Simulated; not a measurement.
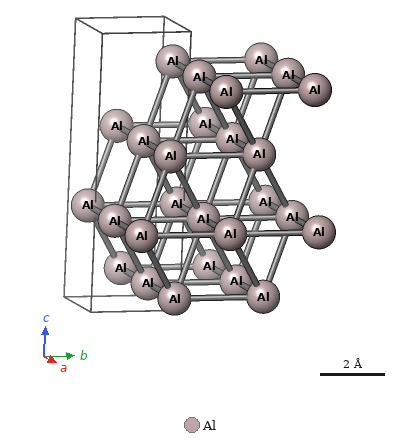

The structure as given in the input (ball-and-stick view of the cell of the calculation, set on other vectors, repeated 3 × 2 × 1, seen slightly off an axis). An atom can appear more than once, as a periodic image.

Single-point calculation of Al

- system: Al (P-1, 4 atoms in the cell)
- method: DFT, PBEsol, plane waves, PAW, PAW set soft_1, no spin polarisation

The structure derives from a Materials Project entry. Some settings of this run were made unusual or wrong on purpose.

## What the program printed
```
Warning: [file] the record states the generating functional pbe (its physics header spells it `PBE`), which answers neither for hamiltonian.xc's functional nor for the pbesol family's — results may be inconsistent (PPs are generated against a specific XC)
band count auto-derived: 24 (N_el = 12.0; filled up to band 6; 10 by the electrons, moments and atoms)
Engine: dft, aarch64-unknown-linux-gnu
Pseudopotentials: kind: paw
Pseudopotential: Al, paw, valence charge 3, recommended cutoff 420 eV (normal), [file]
Functional definition: PBEsol
  exchange = pbesol_x
  correlation = pbesol_c
Crystal: 4 atoms, lattice volume = 66.315 Å³
Basis set: ecut = 420 eV, 1305 PW (Γ), exchange–correlation on 40×40×128 points (8 copies of the dense FFT grid, shifted against one another)
Bands: 24, of which v1, the nominal top of the filled ones, is band 6 counted from 1 (5 counted from 0)
Symmetry: 2 space group operations
Space group: P-1 (ITA 2), of the structure as read, at distance tolerance 4.0e-5 Å
k-points: 642 of 1280
Non-local potential: Al, projectors of the file, l = 0: 2, l = 1: 2, l = 2: 1
PAW form: soft (Blöchl's): semilocal exchange-correlation on the pseudo side does not see the compensation charge
PAW frozen core: Al, regenerated for the run's functional, and the local potential with it (the file was generated under x = pbe(κ = 0.804, μ = 0.2195149727645171), c = pbe(β = 0.06672455060314922))
PAW one-centre angular grid: Al, 110 points (default); XC on 64 Gauss nodes
Initial density: superposition of atomic densities (chi_scale 0.1, normalization cell)
Initial wavefunctions: pseudopotential atomic-orbital guess
Functional: x = pbesol(κ = 0.804, μ = 0.12345679012345678), c = pbesol(β = 0.046)
SCF iter   1: F=—  HF=-2108.225395 eV  |F-HF|=—  |Δ(HF+E_count)|=         —  Δρ=2.01e-2  dr2=2.95e-1  ethr=3.10e-3  ⟨swp⟩=6.0  Hψ=84318  notcnv=0
preconditioner: auto → none  [metal: Δε(μ)=0.008 eV  Ē_g=13.191 eV  σ=5.000 eV  W_gap=0.00  n_scr=4 (ndim 8)  ℏωp=15.8 eV  f_vac=0.000  D(μ)=1.61/eV (n_scr^D=6)  sad-step TF]
SCF iter   2: F=—  HF=-2108.133504 eV  |F-HF|=—  |Δ(HF+E_count)|=   9.19e-2  Δρ=1.32e-2  dr2=1.29e-1  ethr=2.46e-3  ⟨swp⟩=1.0  Hψ=20544  notcnv=0
SCF iter   3: F=—  HF=-2108.052793 eV  |F-HF|=—  |Δ(HF+E_count)|=   8.07e-2  Δρ=5.13e-4  dr2=2.02e-3  ethr=1.08e-3  ⟨swp⟩=1.0  Hψ=15408  notcnv=0
SCF iter   4: F=—  HF=-2108.052677 eV  |F-HF|=—  |Δ(HF+E_count)|=   1.16e-4  Δρ=6.17e-4  dr2=4.12e-3  ethr=1.69e-5  ⟨swp⟩=1.1  Hψ=15798  notcnv=0
SCF iter   5: F=—  HF=-2108.052234 eV  |F-HF|=—  |Δ(HF+E_count)|=   4.43e-4  Δρ=6.03e-5  dr2=8.08e-6  ethr=1.69e-5  ⟨swp⟩=1.0  Hψ=15409  notcnv=0
SCF iter   6: F=—  HF=-2108.052262 eV  |F-HF|=—  |Δ(HF+E_count)|=   2.82e-5  Δρ=4.26e-5  dr2=5.37e-6  ethr=6.74e-8  ⟨swp⟩=2.3  Hψ=24985  notcnv=0
SCF iter   7: F=—  HF=-2108.052261 eV  |F-HF|=—  |Δ(HF+E_count)|=   1.28e-6  Δρ=1.71e-5  dr2=8.86e-7  ethr=4.48e-8  ⟨swp⟩=1.0  Hψ=15408  notcnv=0
SCF iter   8: F=-2108.052260 eV  HF=-2108.052261 eV  |F-HF|=3.46e-8  |Δ(HF+E_count)|=   2.35e-7  Δρ=3.69e-6  dr2=4.11e-8  ethr=8.33e-10  ⟨swp⟩=4.1  Hψ=56903  notcnv=0
SCF 1 converged in 8 iterations: F = -2108.052260 eV  dr2 = 4.11e-8
  greatest PAW one-centre occupation: 0.443 electrons in one spin orbital (limit 2), on the Al atom at site 1 (counted from 0), in its partial waves of l = 0
```

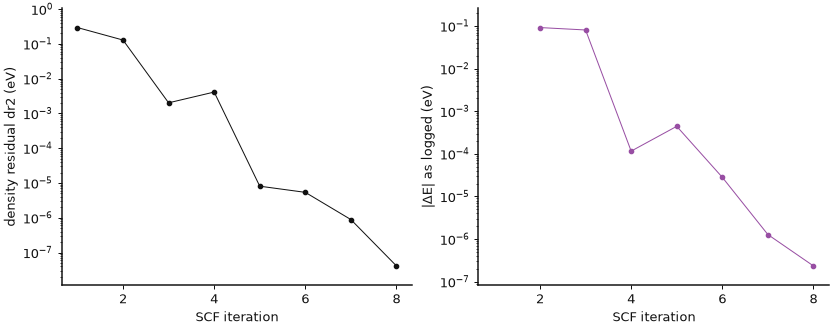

Convergence of the self-consistent field: density residual dr2 and size of the energy change against the SCF iteration. The residual comes down, with one marked jump up, by a factor of about 2, at step 4.

```
SCF converged after 8 iterations
Free energy (F): -2108.052260 eV
Harris-Foulkes:  -2108.052261 eV  (|F-HF|=3.46e-8)
Internal energy: -2087.861071 eV  (E = F + TS)
E sigma→0 (E₀):  -2097.956666 eV
Entropy (-TS):   -20.191189 eV (-5047.797 meV/atom)
Fermi energy:    7.470046 eV
--- Per-component energies (eV) ---
  E_band       = 51.007833
  E_kinetic    = 101.100740
  E_local      = 39.600062  (includes V_loc(G=0)·N_el)
  E_nonlocal   = 40.803592
  E_hartree    = 0.415578
  E_xc         = -149.550442
  E_vxc        = -117.228026  (∫ρ·V_xc dr)
  E_paw        = -1827.185340  (= ΣΔE_a)
  E_vpaw       = -14.099659  (= ΣTr[D̂ρ^β])
  E_aug_tail   = -0.000012  (compensation charges beyond the density's cutoff)
  E_ewald      = -293.121806
  E_core_change = 0.076556  (= ΣΔE_core)
  E_smearing   = -20.191189  (= −TS)
  E_closure    = -0.000000  (closes the sum)
  Σ components = -2108.052260   (vs F -2108.052260, Δ=0.00e0)
--- Forces (eV/Å), atoms counted from 1 ---
  atom   1  Al    -0.02313266    -0.12811912    -0.46800612
  atom   2  Al     0.02313266     0.12811912     0.46800612
  atom   3  Al     0.00002119    -0.00595432    -0.00654898
  atom   4  Al    -0.00002119     0.00595432     0.00654898
  max |Σ_I F_I| component: 0.00e0 eV/Å
--- Stress (GPa, compression-positive) ---
       15.101237      -0.313001       0.492981
       -0.313001      16.473490       0.549709
        0.492981       0.549709      19.095870
  P = ⅓ Tr σ = 16.8902 GPa (168.902 kbar)
--- Band table (eV; the first three rows and the last of 642) ---
  k-point 0: bands = ["-3.2634", "-1.4847", "-1.4824", "3.5016", "3.9787", "11.9859", "12.0997", "16.1304", "16.1707", "16.8488", "16.8749", "17.6248", "18.0590", "18.3737", "18.4896", "19.3222", "19.5215", "19.9259", "20.3942", "20.6965", "21.3849", "21.6333", "22.3520", "22.5328"]
  k-point 1: bands = ["-3.1918", "-2.1217", "-0.7076", "2.4141", "5.1907", "10.1685", "13.9933", "16.0810", "16.2817", "16.5890", "17.1583", "17.5837", "17.9606", "18.1571", "18.9926", "19.2018", "19.4085", "19.6592", "20.2569", "20.5824", "20.9727", "21.7376", "21.8405", "23.0649"]
  k-point 2: bands = ["-2.9771", "-2.6200", "0.2036", "1.2469", "6.7309", "8.3950", "15.8851", "16.1264", "16.2863", "16.6763", "16.9961", "17.6780", "17.7959", "18.0804", "18.5978", "18.7133", "19.4078", "19.6770", "19.7603", "20.4500", "20.7135", "21.8073", "22.1075", "22.8229"]
  k-point 641: bands = ["3.6319", "3.9878", "4.4611", "4.9782", "5.9374", "6.8307", "8.1468", "9.6124", "9.8127", "10.6911", "11.1666", "11.4908", "11.9446", "13.0297", "13.7192", "13.9049", "15.3144", "15.8497", "16.5359", "17.3990", "18.1135", "19.4109", "20.6021", "21.9413"]
```

The run was set up as follows.

## Input file
```yaml
crystal:
  lattice:
    - [-1.6063180831, 1.6063180831, -1.6063180831]
    - [-1.6063180831, -1.6063180831, 1.6063180831]
    - [-1.1244226582, 5.622113291, 7.2284313742]
  atoms:
    - { symbol: Al, position: [-0.0875, -0.525, 0.875] }
    - { symbol: Al, position: [0.4875, 0.425, 0.125] }
    - { symbol: Al, position: [-0.0375, -0.225, 0.375] }
    - { symbol: Al, position: [0.4375, 0.125, 0.625] }
basis:
  ecutwfc: 420
kpoints:
  mp_grid: { grid: [16, 16, 5] }
hamiltonian:
  xc: pbesol
  pseudopotentials: { kind: paw, paw: { folder: soft_1 } }
scf:
  occupations: { method: gaussian, width: 5.0 }
  max_iter: 100
output:
  forces: true
  eigenvalues: true
  stress: true
```

Command:
```bash
dft run input.yaml --threads 2 --pin off --max-ram 4096MiB --backend cpu --events-out ev --progress --plain --runs-dir out
```

## Outcome

- outcome: converged
- space group (tolerance 0.01 Å): P-1 (2)
- electrons treated: 12
- free energy: −2108.0523 eV
- Fermi energy: 7.470 eV
- gap on the k-point mesh: none (metallic)
- pressure: 16.89 GPa
- largest force (length of the vector): 0.486 eV/Å
- hardware: 2 threads of Arm Neoverse N1, 98 GiB of memory available, shared host
- wall time: 40 s (CPU time 79 s)
- peak memory: 0.94 GiB

## What went wrong

A setting was made wrong on purpose: a smearing of electronvolts (`scf.occupations`). So wide a smearing fills empty bands and washes out gaps and moments. The program still converged, but the numbers can't be taken as results for the intended system. The program warns: the PAW datasets were made with another functional.
